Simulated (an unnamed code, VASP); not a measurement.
## Cross-check of CdF2 between VASP and the unnamed code

Aim: how closely do two programs agree when they are given the same cell, functional and k mesh? The cell comes out of the VASP series on this material, whose earlier steps may have relaxed, scaled or displaced it; both programs get it as it stands.

Main program and level: unnamed code; plane waves, with VASP 6.6.1 beside it; relaxation of cell and atoms at PBE and relaxation of cell and atoms at r2SCAN with rVV10.

## Step 1: Starting point

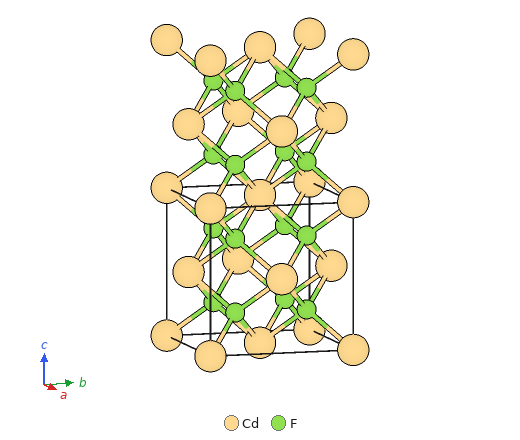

The cell as given, slightly off an axis (cadmium orange, fluorine green). 1×1×2 cells are drawn. This picture shows the conventional cell, with its axes. Some periodic images of atoms are drawn too.

Coordinates:

```cif
data_structure
_symmetry_space_group_name_H-M 'Fm-3m'
_symmetry_Int_Tables_number 225
_cell_length_a 5.4898
_cell_length_b 5.4898
_cell_length_c 5.4898
_cell_angle_alpha 90.000
_cell_angle_beta 90.000
_cell_angle_gamma 90.000
_cell_volume 165.45
loop_
_atom_site_label
_atom_site_type_symbol
_atom_site_symmetry_multiplicity
_atom_site_Wyckoff_symbol
_atom_site_fract_x
_atom_site_fract_y
_atom_site_fract_z
_atom_site_occupancy
Cd1 Cd 4 a 0.00000 0.00000 0.00000 1
F1 F 8 c 0.25000 0.25000 0.75000 1
```

## Step 2: VASP: relaxation of cell and atoms, PBE

The relaxed volume is the usual yardstick between codes: its relative difference is about their pressure difference at one cell divided by the bulk modulus.

Lines of VASP's logs that name or quote its potential files are left out.

Input file INCAR:

```
SYSTEM = CdF2
PREC = Accurate
ENCUT = 520
EDIFF = 1E-06
NELM = 100
ISMEAR = 0
SIGMA = 0.03
LREAL = .FALSE.
ALGO = Normal
GGA = PE
NBANDS = 19
LORBIT = 11
LWAVE = .FALSE.
LCHARG = .FALSE.
KPAR = 4
IBRION = 2
NSW = 50
ISIF = 3
EDIFFG = -0.006
```

Input file POSCAR:

```
CdF2
1.0
    0.0000000000      2.7448931326      2.7448931326
    2.7448931326      0.0000000000      2.7448931326
    2.7448931326      2.7448931326      0.0000000000
Cd F
1 2
Direct
    0.0000000000      0.0000000000      0.0000000000
    0.7500000000      0.7500000000      0.7500000000
    0.2500000000      0.2500000000      0.2500000000
```

Input file KPOINTS:

```
Automatic mesh
0
Gamma
8 8 8
0 0 0
```

The projector-augmented-wave data sets are Cd and F (PBE family, release 64).

Started as:

```sh
mpirun -np 4 vasp_std
```

Numbers of over 12 decimals in the logs are rounded to 6 here.

The log of the run:

```text
[banner, memory and clock lines left out]
running    4 mpi-ranks, on    1 nodes
 distrk:  each k-point on    1 cores,    4 groups
 distr:  one band on    1 cores,    1 groups

 POSCAR found type information on POSCAR CdF
 POSCAR found :  2 types and       3 ions
 LDA part: xc-table for (Slater+PW92), standard interpolation
 POSCAR, INCAR and KPOINTS ok, starting setup
 FFT: planning ... GRIDC
 FFT: planning ... GRID_SOFT
 FFT: planning ... GRID
 WAVECAR not read
 entering main loop
       N       E                     dE             d eps       ncg     rms          rms(c)
DAV:   1     0.202366823426E+03    0.20237E+03   -0.15725E+04  1110   0.138E+03
DAV:   2    -0.370363119923E+01   -0.20607E+03   -0.19667E+03  1210   0.355E+02
DAV:   3    -0.126524268187E+02   -0.89488E+01   -0.89272E+01  1230   0.808E+01
DAV:   4    -0.126961950395E+02   -0.43768E-01   -0.43766E-01  1171   0.569E+00
DAV:   5    -0.126963655094E+02   -0.17047E-03   -0.17047E-03  1231   0.322E-01    0.959E+00
DAV:   6    -0.108794057078E+02    0.18170E+01   -0.46021E+00  1386   0.412E+01    0.679E+00
DAV:   7    -0.109254807050E+02   -0.46075E-01   -0.94572E-01  1114   0.909E+00    0.389E+00
DAV:   8    -0.109156171588E+02    0.98635E-02   -0.16904E-01  1126   0.378E+00    0.766E-01
DAV:   9    -0.109052754772E+02    0.10342E-01   -0.41081E-02  1290   0.231E+00    0.993E-02
DAV:  10    -0.109058277432E+02   -0.55227E-03   -0.32555E-03  1129   0.689E-01    0.129E-01
DAV:  11    -0.109059344324E+02   -0.10669E-03   -0.24558E-04  1165   0.173E-01    0.499E-02
DAV:  12    -0.109059568430E+02   -0.22411E-04   -0.89201E-05  1120   0.818E-02    0.177E-02
DAV:  13    -0.109059590665E+02   -0.22234E-05   -0.11835E-05  1162   0.292E-02    0.600E-03
DAV:  14    -0.109059585381E+02    0.52838E-06   -0.17008E-06   913   0.171E-02
   1 F= -.10905959E+02 E0= -.10905959E+02  d E =-.109060E+02
 curvature:   0.00 expect dE= 0.000E+00 dE for cont linesearch  0.000E+00
 trial: gam= 0.00000 g(F)=  0.176E-48 g(S)=  0.367E-04 ort = 0.000E+00 (trialstep = 0.100E+01)
 search vector abs. value=  0.367E-04
 bond charge predicted
       N       E                     dE             d eps       ncg     rms          rms(c)
DAV:   1    -0.109064682113E+02   -0.50914E-03   -0.97011E-03  1150   0.110E+00    0.175E-01
DAV:   2    -0.109060060895E+02    0.46212E-03   -0.16073E-03  1147   0.362E-01    0.377E-02
DAV:   3    -0.109059740270E+02    0.32062E-04   -0.69971E-05  1155   0.151E-01    0.386E-02
DAV:   4    -0.109059683928E+02    0.56341E-05   -0.98958E-06  1123   0.377E-02    0.270E-02
DAV:   5    -0.109059655731E+02    0.28197E-05   -0.23543E-06  1095   0.163E-02    0.335E-03
DAV:   6    -0.109059654734E+02    0.99702E-07   -0.39589E-07   560   0.116E-02
   2 F= -.10905965E+02 E0= -.10905965E+02  d E =-.693532E-05
 trial-energy change:   -0.000007  1 .order   -0.000010   -0.000037    0.000016
 step:   0.6900(harm=  0.6900)  dis= 0.00000  next Energy=   -10.905971 (dE=-0.127E-04)
 reached required accuracy - stopping structural energy minimisation
```

From OUTCAR (step 2):

```text
ion  position               nearest neighbor table
   1  0.000  0.000  0.000-   2 2.38   2 2.38   2 2.38   2 2.38   3 2.38   3 2.38   3 2.38   3 2.38

  LATTYP: Found a face centered cubic cell.
 ALAT       =     5.4897862652

 Subroutine GETGRP returns: Found 48 space group operations
 (whereof 48 operations were pure point group operations)

The static configuration has the point symmetry O_h .

 Found     29 irreducible k-points:

   k-points           NKPTS =     29   k-points in BZ     NKDIM =     29   number of bands    NBANDS=     19

   dimension x,y,z NGX =    30 NGY =   30 NGZ =   30
   dimension x,y,z NGXF=    60 NGYF=   60 NGZF=   60

   ENCUT  =  520.0 eV  38.22 Ry    6.18 a.u.   7.22  7.22  7.22*2*pi/ulx,y,z

   NELECT =      26.0000    total number of electrons

 k-points in reciprocal lattice and weights: Automatic mesh
   0.00000000  0.00000000  0.00000000       0.002
   0.12500000  0.00000000  0.00000000       0.016
   0.25000000  0.00000000  0.00000000       0.016
   0.37500000  0.00000000  0.00000000       0.016
   0.50000000  0.00000000  0.00000000       0.008
   0.12500000  0.12500000  0.00000000       0.012
   0.25000000  0.12500000  0.00000000       0.047
   0.37500000  0.12500000  0.00000000       0.047
   0.50000000  0.12500000  0.00000000       0.047
[...]
-0.37500000  0.50000000  0.12500000       0.023
  -0.25000000  0.50000000  0.25000000       0.012

 average (electrostatic) potential at core
       1 -39.5562       2 -78.1668       3 -78.1668

 E-fermi :  -1.5925

 k-point     1 :       0.0000    0.0000    0.0000
  band No.  band energies     occupation
    ...
      9      -2.5606      2.00000
     10      -2.5606      2.00000
     11      -2.2892      2.00000
     12      -2.2892      2.00000
     13      -2.2892      2.00000
     14       1.1398      0.00000
     15      10.6951      0.00000
     16      10.6951      0.00000
     17      10.6951      0.00000
     18      15.3897      0.00000
    ...

 k-point     2 :       0.1250    0.0000    0.0000
  band No.  band energies     occupation
    ...
      9      -2.6803      2.00000
     10      -2.6803      2.00000
     11      -2.3559      2.00000
     12      -2.2546      2.00000
     13      -2.2546      2.00000
     14       1.6991      0.00000
     15       9.9892      0.00000
     16      10.9007      0.00000
     17      10.9007      0.00000
     18      16.3575      0.00000
    ...

 k-point     3 :       0.2500    0.0000    0.0000
  band No.  band energies     occupation
    ...
      9      -2.9504      2.00000
     10      -2.9504      2.00000
     11      -2.8092      2.00000
     12      -2.2041      2.00000
     13      -2.2041      2.00000
     14       2.9420      0.00000
     15       8.8275      0.00000
     16      11.4276      0.00000
     17      11.4276      0.00000
     18      16.6746      0.00000
    ...

  Total       -0.0123886     -0.0123886     -0.0123886      0.0000000     -0.0000000      0.0000000
  in kB       -0.4792356     -0.4792356     -0.4792356      0.0000000     -0.0000000      0.0000000
  external PRESSURE =      -0.4792356 kB  Pullay stress =       0.0000000 kB

  energy-cutoff  :      520.00
  volume of cell :       41.42
      direct lattice vectors                 reciprocal lattice vectors
     0.000000000  2.746110377  2.746110377    -0.182075711  0.182075711  0.182075711
     2.746110377  0.000000000  2.746110377     0.182075711 -0.182075711  0.182075711
     2.746110377  2.746110377  0.000000000     0.182075711  0.182075711 -0.182075711

 POSITION                                       TOTAL-FORCE (eV/Angst)
 -----------------------------------------------------------------------------------
      2.74611      0.00000      2.74611         0.000000      0.000000      0.000000
      4.11917      4.11917      4.11917        -0.000000     -0.000000     -0.000000
      1.37306      1.37306      1.37306         0.000000      0.000000      0.000000
 -----------------------------------------------------------------------------------
    total drift:                                0.000000     -0.000000      0.000000

  FREE ENERGIE OF THE ION-ELECTRON SYSTEM (eV)
  ---------------------------------------------------
  free  energy   TOTEN  =       -10.9059654734 eV

  energy  without entropy=      -10.9059654734  energy(sigma->0) =      -10.90596547

 reached required accuracy - stopping structural energy minimisation

 total charge
# of ion       s       p       d       tot
------------------------------------------
    1        0.222   0.175   9.678  10.075
    2        1.739   4.329   0.000   6.068
    3        1.739   4.329   0.000   6.068
--------------------------------------------------
tot          3.700   8.833   9.678  22.211

[... 3 further parts left out ...]
```

CONTCAR:

```
CdF2
   1.00000000000000
     0.0000000000000000    2.7461103765576924    2.7461103765576924
     2.7461103765576924    0.0000000000000000    2.7461103765576924
     2.7461103765576924    2.7461103765576924    0.0000000000000000
  Cd              F
     1     2
Direct
     0.0000000000000000    1.0000000000000000    0.0000000000000000
     0.7500000000000000    0.7500000000000000    0.7500000000000000
     0.2500000000000000    0.2500000000000000    0.2500000000000000
```

## Step 3: unnamed code: relaxation of cell and atoms, PBE

The unnamed code runs on its default PAW (the set named soft_2) files.

The same cell, functional, mesh and smearing now go to the unnamed code, which takes its cutoff from its data sets.

Input file input.yaml:

```yaml
crystal:
  lattice:
    - [0.0, 2.7448931326, 2.7448931326]
    - [2.7448931326, 0.0, 2.7448931326]
    - [2.7448931326, 2.7448931326, 0.0]
  atoms:
    - { symbol: Cd, position: [0.0, 0.0, 0.0] }
    - { symbol: F, position: [0.75, 0.75, 0.75] }
    - { symbol: F, position: [0.25, 0.25, 0.25] }
hamiltonian:
  xc: pbe
  pseudopotentials: { kind: paw }
kpoints:
  mp_grid: { grid: [8, 8, 8] }
scf:
  occupations: { method: gaussian, width: 0.03 }
relax:
  f_tol: 0.01
  max_steps: 60
  cell: { stress_tol: 0.05 }
output:
  forces: true
  stress: true
  write_density: true
  write_potential: true
  elf: true
  volumetric_format: npy
```

Started as:

```sh
dft run input.yaml --threads 4 --pin off --max-ram 9216MiB --backend cpu --events-out ev --progress --plain --runs-dir out
```

The log of the run:

```text
Engine: dft, aarch64-unknown-linux-gnu
Pseudopotentials: kind: paw
Pseudopotential: Cd, paw, valence charge 20, recommended cutoff 420 eV (normal), Cd.paw
Pseudopotential: F, paw, valence charge 7, recommended cutoff 420 eV (normal), F.paw
Functional definition: PBE
  parameter kappa = 0.804
  parameter beta = 0.066725
  exchange = pbe_x(kappa = kappa, mu = beta*pi^2/3)
  correlation = pbe_c(beta = beta)
Crystal: 3 atoms, lattice volume = 41.362 Å³
Basis set: ecut = 420 eV, 869 PW (Γ), exchange–correlation on 54×54×54 points (8 copies of the dense FFT grid, shifted against one another)
Bands: 21, of which v1, the nominal top of the filled ones, is band 17 counted from 1 (16 counted from 0)
Symmetry: 48 space group operations
Space group: Fm-3m (ITA 225), of the structure as read, at distance tolerance 3.5e-5 Å
k-points: 29 of 512
Non-local potential: Cd, projectors of the file, l = 0: 3, l = 1: 2, l = 2: 2, l = 3: 1
Non-local potential: F, projectors of the file, l = 0: 2, l = 1: 2, l = 2: 1
PAW form: soft (Blöchl's): semilocal exchange-correlation on the pseudo side does not see the compensation charge
PAW one-centre angular grid: Cd, 590 points (default); XC on 64 Gauss nodes
PAW one-centre angular grid: F, 110 points (default); XC on 64 Gauss nodes
Initial density: superposition of atomic densities (neutral atoms: chi_scale 0, normalization atom), corrected by the library's trained network
Initial wavefunctions: pseudopotential atomic-orbital guess
Functional: x = pbe(κ = 0.804, μ = 0.219515), c = pbe(β = 0.066725)
SCF iter   1: F=—  HF=-9872.167590 eV  |F-HF|=—  |Δ(HF+E_count)|=         —  Δρ=4.67e-4  dr2=1.69e-5  ethr=1.77e-3  ⟨swp⟩=5.8  Hψ=2536  notcnv=0
preconditioner: auto → none  [insulator: Δε(μ)=2.896 eV  Ē_g=16.130 eV  σ=0.030 eV  W_gap=1.00  n_scr=14 (ndim 8)  ℏωp=29.4 eV  f_vac=0.148  D(μ)=0.00/eV (n_scr^D=0)  ε∞_Penn≈4.3]
SCF iter   2: F=—  HF=-9872.168657 eV  |F-HF|=—  |Δ(HF+E_count)|=   1.07e-3  Δρ=2.53e-4  dr2=6.76e-6  ethr=4.97e-8  ⟨swp⟩=3.0  Hψ=1622  notcnv=0
SCF iter   3: F=—  HF=-9872.168736 eV  |F-HF|=—  |Δ(HF+E_count)|=   7.92e-5  Δρ=1.51e-4  dr2=3.56e-6  ethr=1.99e-8  ⟨swp⟩=2.0  Hψ=986  notcnv=0
SCF iter   4: F=—  HF=-9872.168750 eV  |F-HF|=—  |Δ(HF+E_count)|=   1.34e-5  Δρ=4.20e-5  dr2=1.48e-7  ethr=1.05e-8  ⟨swp⟩=2.3  Hψ=920  notcnv=0
iter 5 did not close the SCF: its close was put off for the readings that it lacked (scf_convergence_deferred on its scf_iter line)
SCF iter   5: F=-9872.168752 eV  HF=-9872.168752 eV  |F-HF|=8.18e-9  |Δ(HF+E_count)|=   2.69e-6  Δρ=7.94e-6  dr2=1.98e-8  ethr=4.35e-10  ⟨swp⟩=2.0  Hψ=987  notcnv=0
SCF iter   6: F=-9872.168752 eV  HF=-9872.168752 eV  |F-HF|=1.22e-9  |Δ(HF+E_count)|=   1.71e-9  Δρ=1.89e-6  dr2=3.81e-10  ethr=5.82e-11  ⟨swp⟩=5.0  Hψ=3249  notcnv=0
SCF 1 converged in 6 iterations: F = -9872.168752 eV  dr2 = 3.81e-10
  greatest PAW one-centre occupation: 1.000 electrons in one spin orbital (limit 2), on the Cd atom at site 0 (counted from 0), in its partial waves of l = 1
relax step   1: F+E_penalty+E_count = -9872.16875246 eV  Δ(F+E_penalty+E_count) = +0.000e0 eV  max|allowed force component| = 3.855e-18 eV/Å  Δτ_max = 0.0000 Å  P = -0.419 GPa  Ω = 41.362 Å³  (6 SCF iters, dr2 threshold 1.00e-7 eV, accepted)
[...]
relax step   2: F+E_penalty+E_count = -9872.16970197 eV  Δ(F+E_penalty+E_count) = -9.495e-4 eV  max|allowed force component| = 3.893e-17 eV/Å  Δτ_max = 0.0000 Å  P = +0.018 GPa  Ω = 41.182 Å³  energy of the carried Pulay correction = +7.224e-4 eV  (5 SCF iters, dr2 threshold 3.00e-7 eV, accepted)
[...]
relax step   3: F+E_penalty+E_count = -9872.16914396 eV  Δ(F+E_penalty+E_count) = +5.580e-4 eV  max|allowed force component| = 3.701e-17 eV/Å  Δτ_max = 0.0000 Å  P = -0.014 GPa  Ω = 41.182 Å³  stress off target by 1.37e-2 GPa  SCF on the basis re-selected at this cell (its energy is not comparable with the rows above)  (7 SCF iters)
basis re-selected at this cell: Δ(F+E_penalty+E_count) = +5.580e-4 eV, ΔP = -0.032 GPa vs the last step (what re-selecting the basis moved, of the pressure what is left beyond the Pulay correction that the steps carried, after the strain that the cell walked since its last selection, with what the two solves' SCF thresholds leave and, on support functions, any second-order correction that the steps lacked; it is no m [...]
SCF converged after 7 iterations
Free energy (F): -9872.169144 eV
Harris-Foulkes:  -9872.169144 eV  (|F-HF|=3.64e-12)
Internal energy: -9872.169144 eV  (E = F + TS)
E sigma→0 (E₀):  -9872.169144 eV
Fermi energy:    7.138276 eV
--- Per-component energies (eV) ---
  E_band       = -505.470026
  E_kinetic    = 917.056796
  E_local      = -4338.843422  (includes V_loc(G=0)·N_el)
  E_nonlocal   = 183.926797
  E_hartree    = 1917.076377
  E_xc         = -334.806170
  E_vxc        = -424.099474  (∫ρ·V_xc dr)
  E_paw        = -4487.632156  (= ΣΔE_a)
  E_vpaw       = -677.667526  (= ΣTr[D̂ρ^β])
  E_aug_tail   = 0.004080  (compensation charges beyond the density's cutoff)
  E_ewald      = -3728.951445
  E_smearing   = -0.000000  (= −TS)
  E_closure    = -0.000000  (closes the sum)
  Σ components = -9872.169144   (vs F -9872.169144, Δ=0.00e0)
--- Forces (eV/Å), atoms counted from 1 ---
  atom   1  Cd    -0.00000000     0.00000000    -0.00000000
  atom   2  F      0.00000000     0.00000000     0.00000000
  atom   3  F     -0.00000000    -0.00000000    -0.00000000
  max |Σ_I F_I| component: 3.47e-18 eV/Å
--- Stress (GPa, compression-positive) ---
       -0.013734      -0.000000      -0.000000
       -0.000000      -0.013734      -0.000000
       -0.000000      -0.000000      -0.013734
  P = ⅓ Tr σ = -0.0137 GPa (-0.137 kbar)
--- Band table (eV; the first three rows and the last of 29) ---
  k-point 0: bands = [... 13 lower, 4.8280, 5.1221, 5.1221, 5.1221, 8.5953, 18.1287, 18.1287, 18.1287]
  k-point 1: bands = [... 13 lower, 4.7107, 5.0512, 5.1536, 5.1536, 9.1533, 17.4244, 18.3375, 18.3375]
  k-point 2: bands = [... 13 lower, 4.4404, 4.5919, 5.2028, 5.2028, 10.3984, 16.2619, 18.8730, 18.8730]
  k-point 28: bands = [... 13 lower, 4.2612, 4.2612, 5.1781, 5.6807, 13.3394, 17.0110, 17.0110, 17.0286]
--- Relaxed structure (2 steps of the walk, 2 accepted, 1 SCFs on fresh bases) ---
  F+E_penalty+E_count = -9872.16914396 eV   max|allowed force component| = 3.701e-17 eV/Å   (the final SCF, on the basis selected at the relaxed cell)
  cell:  # Å, volume = 41.1818 Å³
    - [0, 2.740891, 2.740891]
    - [2.740891, 0, 2.740891]
    - [2.740891, 2.740891, 0]
  atoms:
    - { symbol: Cd, position: [0, 0, 0] }
    - { symbol: F, position: [0.75, 0.75, 0.75] }
    - { symbol: F, position: [0.250000, 0.250000, 0.250000] }
```

The job ended after 2.9 s (4 threads of Arm Neoverse N1, shared host; peak memory 0.33 GiB).

## Step 4: Differences

Known differences besides the PAW data sets themselves: both relaxations stop at a tolerance, which leaves soft axes loose, and VASP keeps its plane-wave basis; the data sets hold 34 valence electrons in the unnamed code (default PAW (the set named soft_2) files) and 26 in VASP; the cutoff is 420 eV in the unnamed code and 520 eV in VASP; VASP leaves aspherical gradient terms in its spheres out (LASPH is not set), the unnamed code keeps them; the unnamed code adds a Pulay correction to the stress that steers its cell, VASP none. Total energies have different zeros and are not compared.

Compared:

```
                                         quantity  unnamed  VASP  difference
                                      volume (Å³)   41.18  41.42     -0.57 %
edge a after relaxation, in the typed setting (Å)   3.876  3.884     -0.19 %
```

The walks stopped with -0.01 GPa left in the unnamed code and -0.05 GPa in VASP; each walk ends within a tolerance, so the volume difference is uncertain by about these residues over the bulk modulus, most in soft cells.

(Part 1 of 2 ends here.)

[Lines on the potential files, build, host, timing and source positions are cut from VASP's logs without a mark.]

[Logs are printed without paths, hosts, clocks, repeated set-up lines and the standing remarks that a program may print on its own settings, such as how far it seeks lower states.]

[Hosts, paths, dates, database ids (printed as entryN), source tags and the programs' standing remarks are cut or masked in the printed files.]
